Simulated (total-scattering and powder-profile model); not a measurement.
# G(r) of MgMn₂O₄ with X-rays and with neutrons

MgMn₂O₄ (space group Pnma, No. 62), with a = 9.039 Å, b = 3.006 Å and c = 10.481 Å (computed by DFT). Both functions were computed from this structure, cut at Q = 22 Å⁻¹.

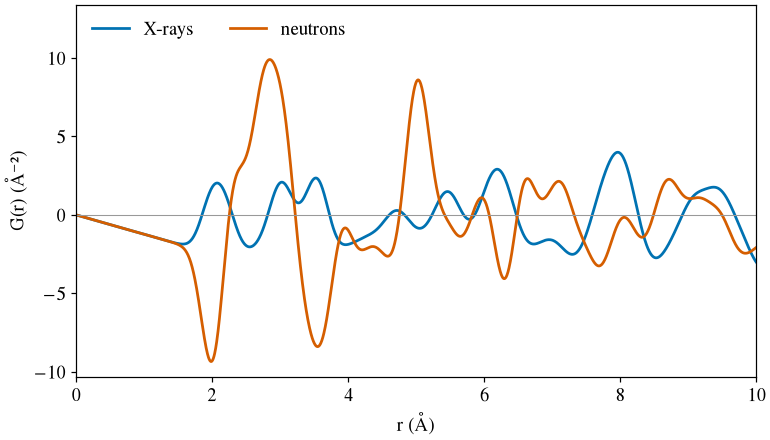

Every pair of atoms contributes at the same distance to both curves, but not with the same weight, since it counts by the product of what both atoms scatter. Mg–Mn pairs, nearest at 2.91 Å, have a weight of 1.66 with X-rays and −2.20 with neutrons (1 would be a pair of average scatterers). With a negative weight such pairs lower the curve where they lie. X-rays weigh atoms by their electrons (Mn 25, Mg 12 and O 8), neutrons by nuclear scattering lengths (Mn −3.7 fm, Mg 5.4 fm and O 5.8 fm). The structure is taken as given: this run doesn't tell whether it is the form that the compound takes at room conditions.
